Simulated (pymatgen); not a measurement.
# BaMn₂O₈ seen with X-rays and with neutrons

BaMn₂O₈ (space group Fddd, No. 70); a = 8.547 Å, b = 11.667 Å and c = 16.034 Å (computed by DFT). The two patterns below are simulations from the same structure, for Mo Kα₁ radiation (0.7093 Å) and neutrons of 1.5402 Å (without magnetic scattering). The axis Q = 4π sin θ/λ doesn’t depend on the wavelength, so lines of the same planes stand at the same place.

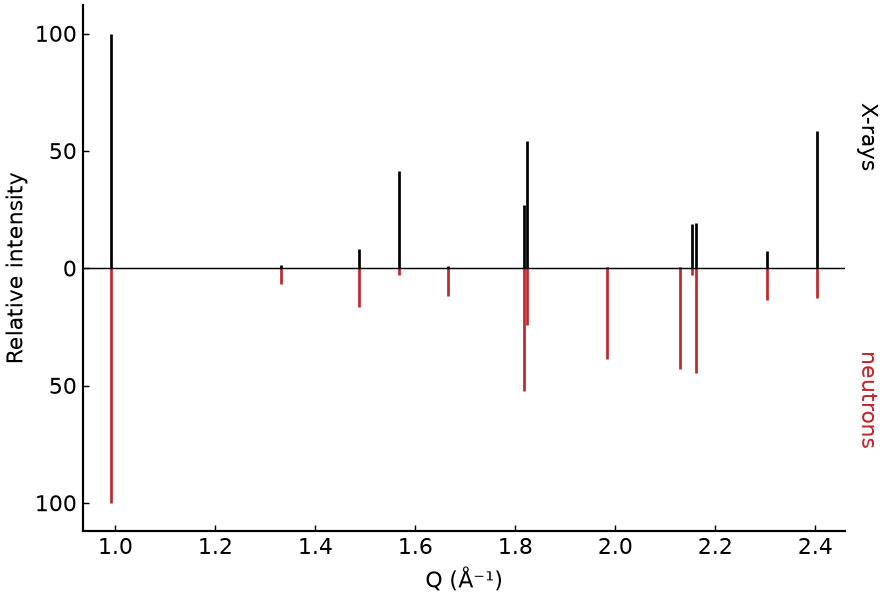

(111), at d = 6.334 Å, is the strongest line with both in the range shown. (133) goes from 1 % with X-rays to 43 % with neutrons. (224) goes from 59 % with X-rays to 13 % with neutrons. X-rays scatter from electrons, so Ba with 56 of them outweighs O with 8, and the atoms' scattering falls off towards high Q. Neutrons scatter from nuclei, without such a fall-off, and with scattering lengths that have nothing to do with the number of electrons: 5.1 fm for Ba, −3.7 fm for Mn and 5.8 fm for O. The negative sign of Mn means a phase opposite to that of the other nuclei. The X-ray pattern was computed with the atoms at rest, the neutron pattern with B factors of 1.1 to 2.1 Å². Both patterns are scaled to their strongest line in the range shown; lines under about 0.5 % are missing. Whether BaMn₂O₈ takes this structure at room conditions isn't tested here.

Run times and hardware (pymatgen, BaMn2O8), all on 1 thread of Arm Neoverse V2, shared host:

| run | wall time |
| --- | --- |
| X-ray powder pattern | 1.4 s |
| neutron powder pattern | 1.4 s |
